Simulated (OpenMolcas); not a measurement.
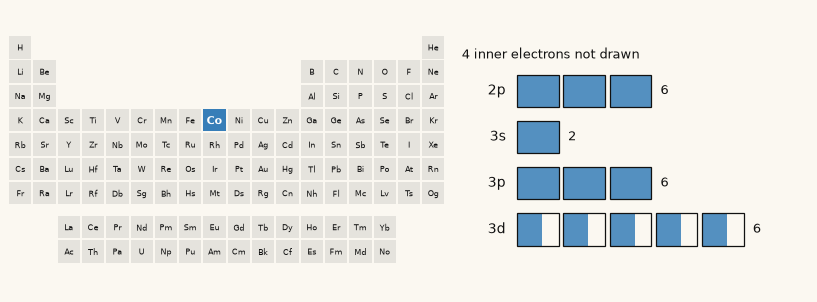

Left, the place of cobalt in the periodic table; right, the outer shells of the leading configuration of the lowest level: a box for each of the 2l + 1 orbitals, shaded by the share of the shell that is filled, with the electron count at the right.

Multiconfigurational calculation for Co³⁺ (part 1 of 2)

Co³⁺, among 3 point charges of −0.98 e at 1.72 Å, trigonal planar (D3h), whose field is part of the energies. Computed at this level: state-averaged CASSCF, active space 6 electrons in the shell 3d, basis ANO-RCC-VTZP, DKH2 scalar Hamiltonian, spin-orbit coupling by RASSI with atomic mean-field integrals (OpenMolcas).

## Input
```
&GATEWAY
Coord
1

Co 0.0 0.0 0.0
Basis=ANO-RCC-VTZP
Group=NoSym
NoMove
AngMom=0.0 0.0 0.0
AMFI
XField
3 Angstrom 0
1.720000 0.000000 0.000000 -0.980000
-0.860000 1.489564 0.000000 -0.980000
-0.860000 -1.489564 0.000000 -0.980000
&SEWARD
&RASSCF
FileOrb=start.orb
Symmetry=1
Spin=5
nActEl=6 0 0
Inactive=9
Ras2=5
CIRoot=5 5 1
SDav=5
CIMx=300
Iter=120 100
PrWF=0.3
OrbListing=Nothing
MaxOrb=0
>>> COPY $Project.JobIph JOB001
&RASSCF
FileOrb=start.orb
Symmetry=1
Spin=3
nActEl=6 0 0
Inactive=9
Ras2=5
CIRoot=45 45 1
SDav=45
CIMx=300
Iter=120 100
PrWF=0.3
OrbListing=Nothing
MaxOrb=0
>>> COPY $Project.JobIph JOB002
&RASSCF
FileOrb=start.orb
Symmetry=1
Spin=1
nActEl=6 0 0
Inactive=9
Ras2=5
CIRoot=50 50 1
SDav=50
CIMx=300
Iter=120 100
PrWF=0.3
OrbListing=Nothing
MaxOrb=0
>>> COPY $Project.JobIph JOB003
&RASSI
NrOfJobIphs=3 5 45 50
1 2 3 4 5
1 2 3 4 5 6 7 8 9 10 11 12 13 14 15 16 17 18 19 20 21 22 23 24 25 26 27
28 29 30 31 32 33 34 35 36 37 38 39 40 41 42 43 44 45
1 2 3 4 5 6 7 8 9 10 11 12 13 14 15 16 17 18 19 20 21 22 23 24 25 26 27
28 29 30 31 32 33 34 35 36 37 38 39 40 41 42 43 44 45 46 47 48 49 50
IphNames
JOB001
JOB002
JOB003
EJob
SpinOrbit
DIPRint=1.0
SOCoupling=1000.0
Subsets=2
Property=9
'ANGMOM' 1 'ANGMOM' 2 'ANGMOM' 3 'MLTPL  1' 1 'MLTPL  1' 2 'MLTPL  1' 3
'AMFI' 1 'AMFI' 2 'AMFI' 3
SOProperty=3
'ANGMOM' 1 'ANGMOM' 2 'ANGMOM' 3
```

The file start.orb holds starting orbitals from an earlier step. A driver script formed the levels outside the program, from RASSI's spin-orbit matrix and the active-space energies, averaged over the components of each term or state.

Hardware: 1 thread of Intel Xeon @ 2.50GHz (Skylake/Cascade Lake), 64 GiB of memory available, shared host.

Command:
```bash
OMP_NUM_THREADS=1 MOLCAS_MEM=1689 MOLCAS_PROJECT=a pymolcas a.inp > a.log  # once for each step of the input, in one work folder
```

## Log (extracts)
```
--- SEWARD ---
Basis set label: CO.ANO-RCC...6S5P3D2F1G.

      Electronic valence basis set:
      ------------------
      Associated Effective Charge  27.000000 au
      Associated Actual Charge     27.000000 au
      Nuclear Model: Point charge

      Shell  nPrim  nBasis  Cartesian Spherical Contaminant
         s      21       6        X
         p      15       5        X
         d      10       3                 X
         f       6       2                 X
         g       4       1                 X
                  Relativistic Douglas-Kroll-Hess integrals:
                    - DKH order of Hamiltonian: 2
                    - DKH order of Properties : 0
                  Atomic mean-field integrals
--- RASSCF ---
Wave function specifications:
      -----------------------------

      Number of closed shell electrons          18
      Number of electrons in active shells       6
      Max number of holes in RAS1 space          0
      Max nr of electrons in RAS3 space          0
      Number of inactive orbitals                9
      Number of active orbitals                  5
      Number of secondary orbitals              45
      Spin quantum number                      2.0
      State symmetry                             1
Orbital specifications:
      -----------------------

      Symmetry species                           1
                                                 a
      Frozen orbitals                            0
      Inactive orbitals                          9
      Active orbitals                            5
      RAS1 orbitals                              0
      RAS2 orbitals                              5
      RAS3 orbitals                              0
      Secondary orbitals                        45
      Deleted orbitals                           0
      Number of basis functions                 59
      Number of CSFs                             5
      Number of root(s) required                 5
      Iter CI   SX   CI       RASSCF       Energy    max ROT     max BLB   max BLB  Level Ln srch  Step   QN
          iter iter root      energy       change     param      element    value   shift minimum  type update
 Nr of preliminary CI iterations:   1
      Total energies have been shifted. Add                -1000.00 au
        1   1   11    0  -392.22608387    0.00E+00  -1.71E-01*  14  31 1  4.96E-01*  0.00   0.00    SX    NO
        2   1   12    0  -392.50137240   -2.75E-01* -7.16E-02    9  23 1  3.63E-01*  0.00   0.00    SX    NO
        3   1   12    0  -392.53538747   -3.40E-02* -5.62E-02    7  21 1 -1.81E-01*  0.00   0.00    SX    NO
        4   1   12    0  -392.55149403   -1.61E-02* -3.97E-02    9  23 1  1.37E-01*  0.00   0.00    SX    NO
        5   1   12    0  -392.55767684   -6.18E-03* -1.56E-02    8  22 1 -9.64E-02*  0.00   0.57    LS   YES
        6   1   10    0  -392.56538413   -7.71E-03* -1.84E-03   13  30 1  5.49E-03*  0.00   1.08    QN   YES
        7   1    8    0  -392.56543455   -5.04E-05*  1.86E-04    9  23 1  6.05E-04*  0.00   0.98    QN   YES
        8   1    7    0  -392.56543485   -2.92E-07* -3.22E-05    9  23 1  1.02E-04*  0.00   0.92    QN   YES
        9   1    5    0  -392.56543486   -1.23E-08* -2.26E-06   12  29 1  3.93E-06   0.00   1.00    QN   YES
       10   1    3    0  -392.56543486   -3.84E-11  -6.42E-07   12  16 1  6.91E-07   0.00   0.97    QN   YES
      Convergence after 10 iterations
       11   1    3    0  -392.56543486    2.05E-12  -6.42E-07   12  16 1 -1.94E-07   0.00   0.97    QN   YES
      Natural orbitals and occupation numbers for root  1
      sym 1:   1.000000   1.000000   2.000000   1.000000   1.000000
      Natural orbitals and occupation numbers for root  2
      sym 1:   1.000000   2.000000   1.000000   1.000000   1.000000
      Natural orbitals and occupation numbers for root  3
      sym 1:   1.000000   1.000000   1.000000   2.000000   1.000000
::    RASSCF root number  1 Total energy:  -1392.57813904
::    RASSCF root number  2 Total energy:  -1392.57423692
::    RASSCF root number  3 Total energy:  -1392.57423692
::    RASSCF root number  4 Total energy:  -1392.55028070
::    RASSCF root number  5 Total energy:  -1392.55028070
--- RASSCF ---
Wave function specifications:
      -----------------------------

      Number of closed shell electrons          18
      Number of electrons in active shells       6
      Max number of holes in RAS1 space          0
      Max nr of electrons in RAS3 space          0
      Number of inactive orbitals                9
      Number of active orbitals                  5
      Number of secondary orbitals              45
      Spin quantum number                      1.0
      State symmetry                             1
Orbital specifications:
      -----------------------

      Symmetry species                           1
                                                 a
      Frozen orbitals                            0
      Inactive orbitals                          9
      Active orbitals                            5
      RAS1 orbitals                              0
      RAS2 orbitals                              5
      RAS3 orbitals                              0
      Secondary orbitals                        45
      Deleted orbitals                           0
      Number of basis functions                 59
      Number of CSFs                            45
      Number of root(s) required                45
      Iter CI   SX   CI       RASSCF       Energy    max ROT     max BLB   max BLB  Level Ln srch  Step   QN
          iter iter root      energy       change     param      element    value   shift minimum  type update
 Nr of preliminary CI iterations:   1
      Total energies have been shifted. Add                -1000.00 au
        1   1   11    0  -392.38651667    0.00E+00  -9.88E-03   14  31 1 -2.18E-02*  0.00   0.00    SX    NO
        2   1   10    0  -392.38706273   -5.46E-04*  5.29E-03    8  22 1 -2.18E-02*  0.00   0.00    SX    NO
        3   1   10    0  -392.38719256   -1.30E-04*  4.22E-03    7  23 1  1.33E-02*  0.00   0.00    SX    NO
        4   1   10    0  -392.38725989   -6.73E-05*  3.11E-03    9  21 1 -1.04E-02*  0.00   0.00    SX    NO
        5   1    9    0  -392.38729811   -3.82E-05*  1.32E-03    9  21 1  7.68E-03*  0.00   0.57    LS   YES
        6   1    5    0  -392.38734618   -4.81E-05*  1.04E-05   14  31 1 -3.79E-05   0.00   1.01    QN   YES
        7   1    4    0  -392.38734618   -2.56E-09   7.03E-07    7  23 1 -4.16E-06   0.00   1.03    QN   YES
      Convergence after  7 iterations
        8   1    4    0  -392.38734618   -1.55E-11   7.03E-07    7  23 1 -7.27E-07   0.00   1.03    QN   YES
      Natural orbitals and occupation numbers for root  1
      sym 1:   1.000778   1.500000   1.000000   1.500000   0.999222
      Natural orbitals and occupation numbers for root  2
      sym 1:   0.999222   1.500000   1.000000   1.500000   1.000778
      Natural orbitals and occupation numbers for root  3
      sym 1:   1.000070   0.999930   1.866451   1.066775   1.066774
::    RASSCF root number  1 Total energy:  -1392.45707793
::    RASSCF root number  2 Total energy:  -1392.45707793
::    RASSCF root number  3 Total energy:  -1392.45462929
::    RASSCF root number  4 Total energy:  -1392.45462929
::    RASSCF root number  5 Total energy:  -1392.45414243
::    RASSCF root number  6 Total energy:  -1392.45413689
::    RASSCF root number  7 Total energy:  -1392.45221852
::    RASSCF root number  8 Total energy:  -1392.45221852
::    RASSCF root number  9 Total energy:  -1392.45021809
::    RASSCF root number 10 Total energy:  -1392.45021809
::    RASSCF root number 11 Total energy:  -1392.45001691
::    RASSCF root number 12 Total energy:  -1392.44194526
::    RASSCF root number 13 Total energy:  -1392.44194526
::    RASSCF root number 14 Total energy:  -1392.43981691
::    RASSCF root number 15 Total energy:  -1392.43764034
::    RASSCF root number 16 Total energy:  -1392.43764034
::    RASSCF root number 17 Total energy:  -1392.43279944
::    RASSCF root number 18 Total energy:  -1392.43279944
::    RASSCF root number 19 Total energy:  -1392.43159224
::    RASSCF root number 20 Total energy:  -1392.43157765
::    RASSCF root number 21 Total energy:  -1392.42880911
::    RASSCF root number 22 Total energy:  -1392.42266456
::    RASSCF root number 23 Total energy:  -1392.41788222
::    RASSCF root number 24 Total energy:  -1392.41788222
::    RASSCF root number 25 Total energy:  -1392.41553938
::    RASSCF root number 26 Total energy:  -1392.41553938
::    RASSCF root number 27 Total energy:  -1392.41446828
::    RASSCF root number 28 Total energy:  -1392.41446601
::    RASSCF root number 29 Total energy:  -1392.41135830
::    RASSCF root number 30 Total energy:  -1392.41135830
--- RASSCF ---
Wave function specifications:
      -----------------------------

      Number of closed shell electrons          18
      Number of electrons in active shells       6
      Max number of holes in RAS1 space          0
      Max nr of electrons in RAS3 space          0
      Number of inactive orbitals                9
      Number of active orbitals                  5
      Number of secondary orbitals              45
      Spin quantum number                      0.0
      State symmetry                             1
Orbital specifications:
      -----------------------

      Symmetry species                           1
                                                 a
      Frozen orbitals                            0
      Inactive orbitals                          9
      Active orbitals                            5
      RAS1 orbitals                              0
      RAS2 orbitals                              5
      RAS3 orbitals                              0
      Secondary orbitals                        45
      Deleted orbitals                           0
      Number of basis functions                 59
      Number of CSFs                            50
      Number of root(s) required                50
      Iter CI   SX   CI       RASSCF       Energy    max ROT     max BLB   max BLB  Level Ln srch  Step   QN
          iter iter root      energy       change     param      element    value   shift minimum  type update
 Nr of preliminary CI iterations:   1
      Total energies have been shifted. Add                -1000.00 au
        1   1   10    0  -392.29871503    0.00E+00  -3.80E-03   13  30 1 -8.08E-03*  0.00   0.00    SX    NO
        2   1   10    0  -392.29884974   -1.35E-04*  2.07E-03    8  22 1 -1.09E-02*  0.00   0.00    SX    NO
        3   1    9    0  -392.29888161   -3.19E-05*  1.65E-03    7  23 1  6.65E-03*  0.00   0.00    SX    NO
        4   1    9    0  -392.29889849   -1.69E-05* -1.23E-03    9  21 1 -5.21E-03*  0.00   0.00    SX    NO
        5   1    9    0  -392.29890807   -9.58E-06* -5.24E-04    7  23 1  3.89E-03*  0.00   0.57    LS   YES
        6   1    4    0  -392.29892041   -1.23E-05*  2.68E-06   14  31 1 -8.76E-06   0.00   1.00    QN   YES
        7   1    3    0  -392.29892041   -3.27E-10   2.81E-07    9  21 1 -2.51E-06   0.00   1.10    QN   YES
      Convergence after  7 iterations
        8   1    3    0  -392.29892041   -7.73E-12   2.81E-07    7  23 1 -3.02E-07   0.00   1.10    QN   YES
      Natural orbitals and occupation numbers for root  1
      sym 1:   1.000000   1.000000   2.000000   1.000000   1.000000
      Natural orbitals and occupation numbers for root  2
      sym 1:   1.000000   1.000000   2.000000   1.000000   1.000000
      Natural orbitals and occupation numbers for root  3
      sym 1:   1.000953   0.999047   1.500000   1.500000   1.000001
::    RASSCF root number  1 Total energy:  -1392.40402656
::    RASSCF root number  2 Total energy:  -1392.40402655
::    RASSCF root number  3 Total energy:  -1392.40006663
::    RASSCF root number  4 Total energy:  -1392.40006663
::    RASSCF root number  5 Total energy:  -1392.39608573
::    RASSCF root number  6 Total energy:  -1392.39608573
::    RASSCF root number  7 Total energy:  -1392.39251521
::    RASSCF root number  8 Total energy:  -1392.39217106
::    RASSCF root number  9 Total energy:  -1392.39215724
::    RASSCF root number 10 Total energy:  -1392.39142946
::    RASSCF root number 11 Total energy:  -1392.39142946
::    RASSCF root number 12 Total energy:  -1392.39027932
::    RASSCF root number 13 Total energy:  -1392.39027932
::    RASSCF root number 14 Total energy:  -1392.38140061
::    RASSCF root number 15 Total energy:  -1392.38140061
::    RASSCF root number 16 Total energy:  -1392.38124863
::    RASSCF root number 17 Total energy:  -1392.38058179
::    RASSCF root number 18 Total energy:  -1392.38058179
::    RASSCF root number 19 Total energy:  -1392.37837317
::    RASSCF root number 20 Total energy:  -1392.37834241
::    RASSCF root number 21 Total energy:  -1392.37653620
::    RASSCF root number 22 Total energy:  -1392.37653620
::    RASSCF root number 23 Total energy:  -1392.35810565
::    RASSCF root number 24 Total energy:  -1392.34908188
::    RASSCF root number 25 Total energy:  -1392.34908188
::    RASSCF root number 26 Total energy:  -1392.33461002
::    RASSCF root number 27 Total energy:  -1392.33461002
::    RASSCF root number 28 Total energy:  -1392.32028591
::    RASSCF root number 29 Total energy:  -1392.31932403
::    RASSCF root number 30 Total energy:  -1392.31930501
```

(Continued in part 2.) Outcome of the run: converged.

Run time: the OpenMolcas run behind this took 53 s (wall time) on one thread of Intel Xeon Platinum 8259CL (Skylake/Cascade Lake). The machine was shared, so the time is rough.
